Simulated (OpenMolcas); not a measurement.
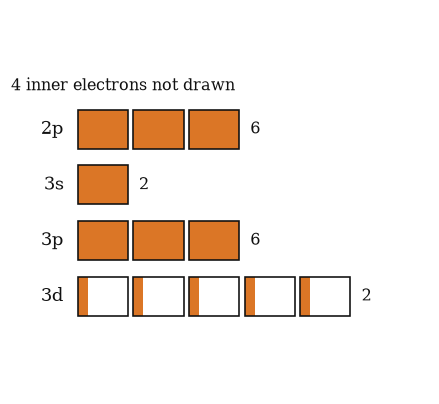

*The outer shells of the leading configuration of the lowest level: a box for each of the 2l + 1 orbitals, shaded by the share of the shell that is filled, with the electron count at the right.*

Multiconfigurational calculation for V³⁺

System: V³⁺, among 4 point charges of −0.65 e at 1.72 Å, tetrahedron (Td), whose field is part of the energies.
Method: state-averaged SS-CASPT2, IPEA shift 0.25, imaginary shift 0.1 hartree, closed shells 3s 3p correlated, active space 2 electrons in the shell 3d, basis ANO-RCC-VDZP, DKH2 scalar Hamiltonian, spin-orbit coupling by RASSI with atomic mean-field integrals (OpenMolcas).

### The input
```
&GATEWAY
Coord
1

V 0.0 0.0 0.0
Basis=ANO-RCC-VDZP
Group=NoSym
NoMove
AngMom=0.0 0.0 0.0
AMFI
XField
4 Angstrom 0
0.993042 0.993042 0.993042 -0.650000
0.993042 -0.993042 -0.993042 -0.650000
-0.993042 0.993042 -0.993042 -0.650000
-0.993042 -0.993042 0.993042 -0.650000
&SEWARD
&RASSCF
FileOrb=start.orb
Symmetry=1
Spin=3
nActEl=2 0 0
Inactive=9
Ras2=5
CIRoot=10 10 1
SDav=10
CIMx=300
Iter=120 100
PrWF=0.3
OrbListing=Nothing
MaxOrb=0
>>> COPY $Project.JobIph JOB001
&RASSCF
FileOrb=start.orb
Symmetry=1
Spin=1
nActEl=2 0 0
Inactive=9
Ras2=5
CIRoot=15 15 1
SDav=15
CIMx=300
Iter=120 100
PrWF=0.3
OrbListing=Nothing
MaxOrb=0
>>> COPY $Project.JobIph JOB002
&RASSI
NrOfJobIphs=2 10 15
1 2 3 4 5 6 7 8 9 10
1 2 3 4 5 6 7 8 9 10 11 12 13 14 15
IphNames
JOB001
JOB002
EJob
SpinOrbit
DIPRint=1.0
SOCoupling=1000.0
Subsets=2
Property=9
'ANGMOM' 1 'ANGMOM' 2 'ANGMOM' 3 'MLTPL  1' 1 'MLTPL  1' 2 'MLTPL  1' 3
'AMFI' 1 'AMFI' 2 'AMFI' 3
SOProperty=3
'ANGMOM' 1 'ANGMOM' 2 'ANGMOM' 3
>>> COPY JOB001 $Project.JobIph
&CASPT2
Multistate=10 1 2 3 4 5 6 7 8 9 10
NoMult
Frozen=5
IPEA=0.25
Imaginary=0.1
MaxIter=60
WThr=0.0 0.3 0.05
PrWF=0.5
NoMix
>>> COPY JOB002 $Project.JobIph
&CASPT2
Multistate=15 1 2 3 4 5 6 7 8 9 10 11 12 13 14 15
NoMult
Frozen=5
IPEA=0.25
Imaginary=0.1
MaxIter=60
WThr=0.0 0.3 0.05
PrWF=0.5
NoMix
```

The file start.orb holds starting orbitals from an earlier step. A driver script formed the levels outside the program, from RASSI's spin-orbit matrix and the CASPT2 energies (for multi-state variants, the effective Hamiltonian), averaged over the components of each term or state. The log and the time are those of the CASPT2 step.

Hardware: 1 CPU thread, shared host.

### Output (extracts)
```
--- CASPT2 ---
Orbital specifications:
      -----------------------

      Symmetry species                           1
                                                 a
      Frozen orbitals                            5
      Inactive orbitals                          4
      Active orbitals                            5
      Secondary orbitals                        20
      Deleted orbitals                           0
      Number of basis functions                 34
Type of calculation                        SS-CASPT2
      Fock operator                              state-specific
      IPEA shift                                 0.25
      Real shift                                 0.00
      Imaginary shift                            0.10
      The input orbitals will be transformed to quasi-canonical
Reference energy:        -948.7892468815
      E2 (Non-variational):      -0.2072803355
      Shift correction:          -0.0000748310
      E2 (Variational):          -0.2073551665
      Total energy:            -948.9966020480
      Residual norm:              0.0000000925
      Reference weight:           0.96357
      Contributions to the CASPT2 correlation energy
      Active & Virtual Only:         -0.0031369523
      One Inactive Excited:          -0.0700927379
      Two Inactive Excited:          -0.1340506453
Reference energy:        -948.7821577705
      E2 (Non-variational):      -0.2080151647
      Shift correction:          -0.0000772429
      E2 (Variational):          -0.2080924076
      Total energy:            -948.9902501781
      Residual norm:              0.0000003077
      Reference weight:           0.96316
      Contributions to the CASPT2 correlation energy
      Active & Virtual Only:         -0.0033221835
      One Inactive Excited:          -0.0704626682
      Two Inactive Excited:          -0.1342303130
::    CASPT2 Root  1     Total energy:   -948.99660205
::    CASPT2 Root  2     Total energy:   -948.99025018
::    CASPT2 Root  3     Total energy:   -948.99031229
::    CASPT2 Root  4     Total energy:   -948.99123925
::    CASPT2 Root  5     Total energy:   -948.98512501
::    CASPT2 Root  6     Total energy:   -948.98532015
::    CASPT2 Root  7     Total energy:   -948.98503780
::    CASPT2 Root  8     Total energy:   -948.92796723
::    CASPT2 Root  9     Total energy:   -948.92817939
::    CASPT2 Root 10     Total energy:   -948.92796746
--- CASPT2 ---
Orbital specifications:
      -----------------------

      Symmetry species                           1
                                                 a
      Frozen orbitals                            5
      Inactive orbitals                          4
      Active orbitals                            5
      Secondary orbitals                        20
      Deleted orbitals                           0
      Number of basis functions                 34
Type of calculation                        SS-CASPT2
      Fock operator                              state-specific
      IPEA shift                                 0.25
      Real shift                                 0.00
      Imaginary shift                            0.10
      The input orbitals will be transformed to quasi-canonical
Reference energy:        -948.7229548771
      E2 (Non-variational):      -0.2210665120
      Shift correction:          -0.0000999002
      E2 (Variational):          -0.2211664121
      Total energy:            -948.9441212893
      Residual norm:              0.0000004047
      Reference weight:           0.95887
      Contributions to the CASPT2 correlation energy
      Active & Virtual Only:         -0.0082981654
      One Inactive Excited:          -0.0710271909
      Two Inactive Excited:          -0.1417411556
Reference energy:        -948.7229548771
      E2 (Non-variational):      -0.2211241267
      Shift correction:          -0.0000999559
      E2 (Variational):          -0.2212240826
      Total energy:            -948.9441789597
      Residual norm:              0.0000004004
      Reference weight:           0.95885
      Contributions to the CASPT2 correlation energy
      Active & Virtual Only:         -0.0082981358
      One Inactive Excited:          -0.0710276937
      Two Inactive Excited:          -0.1417982972
::    CASPT2 Root  1     Total energy:   -948.94412129
::    CASPT2 Root  2     Total energy:   -948.94417896
::    CASPT2 Root  3     Total energy:   -948.93953423
::    CASPT2 Root  4     Total energy:   -948.93953875
::    CASPT2 Root  5     Total energy:   -948.93936598
::    CASPT2 Root  6     Total energy:   -948.90765251
::    CASPT2 Root  7     Total energy:   -948.90285285
::    CASPT2 Root  8     Total energy:   -948.90299732
::    CASPT2 Root  9     Total energy:   -948.90297514
::    CASPT2 Root 10     Total energy:   -948.90196047
::    CASPT2 Root 11     Total energy:   -948.90194316
::    CASPT2 Root 12     Total energy:   -948.89948539
::    CASPT2 Root 13     Total energy:   -948.89949566
::    CASPT2 Root 14     Total energy:   -948.90001161
::    CASPT2 Root 15     Total energy:   -948.78885190
```

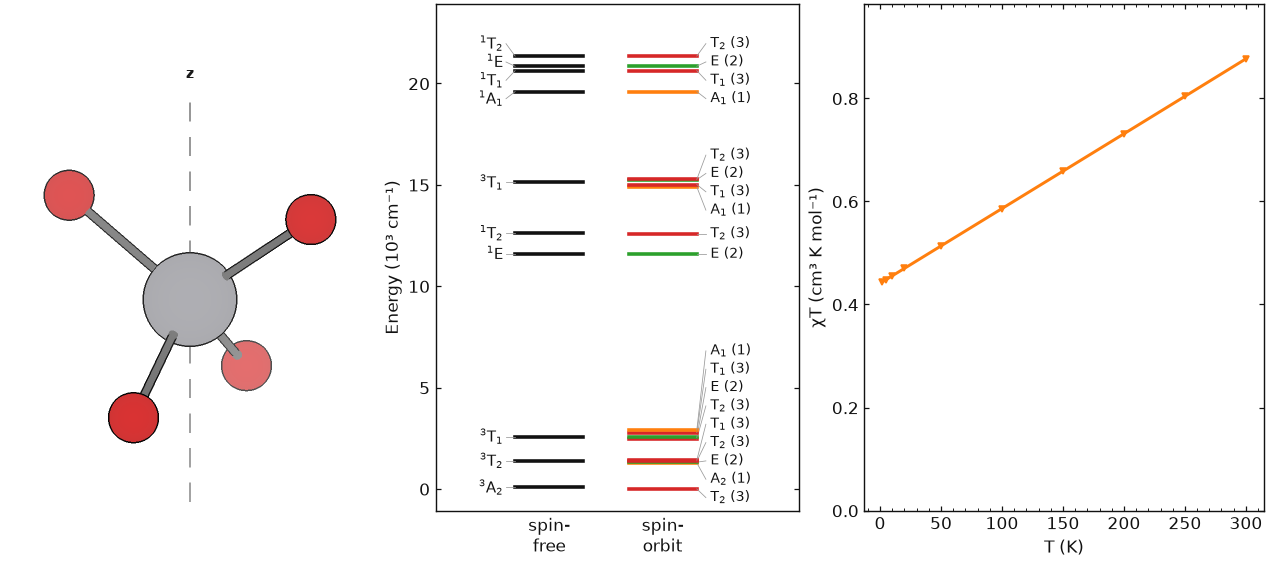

*V³⁺ (3d²) among 4 point charges of −0.65 e at 1.72 Å, arranged as: tetrahedron (Td), with its levels and susceptibility. Labels give the representation in O, Td, D4 or D3 as the site allows (double group for half-integer spin) where it could be assigned and, in brackets, the degeneracy; spin-free states, where drawn, share the zero of the spin-orbit levels. Powder susceptibility by Van Vleck's formula.*

The ground level is T₂, 3-fold degenerate, 100 % from states of spin multiplicity 3. The next level lies at 1,280 cm⁻¹ (A₂). The lowest spin-free state is ³A₂, from the free-ion F term; of the same spin there follow at 1,320 cm⁻¹ (³T₂), 2,510 cm⁻¹ (³T₁) and 15,000 cm⁻¹ (³T₁) above it. χT is 0.444 cm³ K mol⁻¹ at 2 K and 0.877 at 300 K, an effective moment of 2.65 μB.

### Key numbers

- outcome: converged; degenerate states are split by up to 217 cm⁻¹
- energy of the lowest spin-free term: −948.99660 hartree
- energy of the lowest spin-orbit level: −948.99694 hartree
- CASPT2 correlation energy: −0.2074 hartree
- largest spread among components of a term: 217.1 cm⁻¹
- lowest reference weight: 0.950
- wall time: 1.9 s

### Remarks

The components of ³T2, which symmetry makes degenerate, are split by 217 cm⁻¹ in CASPT2, and those of 2 more by over 50 cm⁻¹. This is an artefact; the levels of such states rest on averages and are uncertain by about as much. Caveats: point charges lack covalency, field too small at true ligand charges.
